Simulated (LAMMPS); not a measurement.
System: C, space group R-3m (No. 166).

Input file:
```
units metal
atom_style atomic
boundary p p p
atom_modify map array
read_data data.C
pair_style lcbop
pair_coeff * * C.lcbop C
neighbor 2.0 bin
neigh_modify every 1 delay 0 check yes one 10000 page 200000
thermo_style custom step temp pe ke etotal press pxx pyy pzz pyz pxz pxy lx ly lz xy xz yz fmax
thermo_modify norm no format float %.10g
thermo 1
dump d all custom 1 dump.txt id type xsu ysu zsu fx fy fz
dump_modify d sort id format float %.9g
run 0
undump d
thermo 0
thermo_style custom step pe press vol pxx pyy pzz pyz pxz pxy fmax
thermo_modify norm no format float %.10g
change_box all x scale 0.979586108716 y scale 0.979586108716 z scale 0.979586108716 xy final $(xy*0.979586108716) xz final $(xz*0.979586108716) yz final $(yz*0.979586108716) remap units box
run 0
print "eos $(vol/atoms:%.8f) $(pe/atoms:%.9f) $(press:%.4f)"
change_box all x scale 1.007042485551 y scale 1.007042485551 z scale 1.007042485551 xy final $(xy*1.007042485551) xz final $(xz*1.007042485551) yz final $(yz*1.007042485551) remap units box
run 0
print "eos $(vol/atoms:%.8f) $(pe/atoms:%.9f) $(press:%.4f)"
change_box all x scale 1.006896769663 y scale 1.006896769663 z scale 1.006896769663 xy final $(xy*1.006896769663) xz final $(xz*1.006896769663) yz final $(yz*1.006896769663) remap units box
run 0
print "eos $(vol/atoms:%.8f) $(pe/atoms:%.9f) $(press:%.4f)"
change_box all x scale 1.006756961724 y scale 1.006756961724 z scale 1.006756961724 xy final $(xy*1.006756961724) xz final $(xz*1.006756961724) yz final $(yz*1.006756961724) remap units box
run 0
print "eos $(vol/atoms:%.8f) $(pe/atoms:%.9f) $(press:%.4f)"
change_box all x scale 1.006622709560 y scale 1.006622709560 z scale 1.006622709560 xy final $(xy*1.006622709560) xz final $(xz*1.006622709560) yz final $(yz*1.006622709560) remap units box
run 0
print "eos $(vol/atoms:%.8f) $(pe/atoms:%.9f) $(press:%.4f)"
change_box all x scale 1.006493688448 y scale 1.006493688448 z scale 1.006493688448 xy final $(xy*1.006493688448) xz final $(xz*1.006493688448) yz final $(yz*1.006493688448) remap units box
run 0
print "eos $(vol/atoms:%.8f) $(pe/atoms:%.9f) $(press:%.4f)"
change_box all x scale 1.006369598483 y scale 1.006369598483 z scale 1.006369598483 xy final $(xy*1.006369598483) xz final $(xz*1.006369598483) yz final $(yz*1.006369598483) remap units box
run 0
print "eos $(vol/atoms:%.8f) $(pe/atoms:%.9f) $(press:%.4f)"
```

Launched with:
```bash
lmp -in in.lammps -log none -nocite
```

Computed with LAMMPS 22 Jul 2025 update 4: interatomic potential or force field; energies at scaled volumes of the given cell, shape and fractions fixed unless a setting frees them, counted from the fit's minimum, third-order Birch-Murnaghan fit.

- method: LCBOP
- potentials: C.lcbop

Describe the result: the energy and pressure against volume. The volume takes the values 10.25, 10.47, 10.69, 10.91, 11.13, 11.34, 11.56 Å³/atom.

A third-order Birch–Murnaghan fit gives V0 = 10.79 Å³/atom, B0 = 218 GPa and B′ = 5.0. The energy is 20.26 meV/atom at volume 10.25 Å³/atom and 32.69 meV/atom at 11.56 Å³/atom; the lowest computed point is at volume 10.69 Å³/atom (0.66 meV/atom). The pressure falls from 12.71 GPa at volume 10.25 Å³/atom to −12.67 GPa at 11.56 Å³/atom, and changes sign near 10.79 Å³/atom.

| volume (Å³/atom) | energy (meV/atom) | pressure (GPa) |
| --- | --- | --- |
| 10.25 | 20.26 | 12.71 |
| 10.47 | 6.86 | 7.09 |
| 10.69 | 0.66 | 2.11 |
| 10.91 | 0.84 | −2.29 |
| 11.13 | 6.66 | −6.18 |
| 11.34 | 17.46 | −9.62 |
| 11.56 | 32.69 | −12.67 |

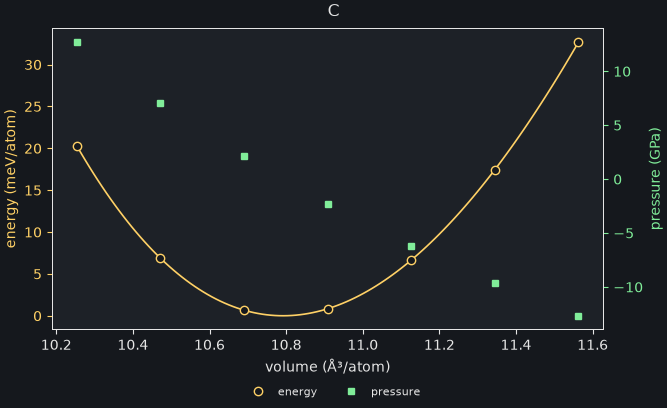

Caveats: shape and atomic fractions are frozen while scaling, which makes layered, chain and framework solids too stiff.

A run of the LAMMPS calculation behind this took 0.12 s on one thread of Arm Neoverse V1. The host was shared, so the time is rough.
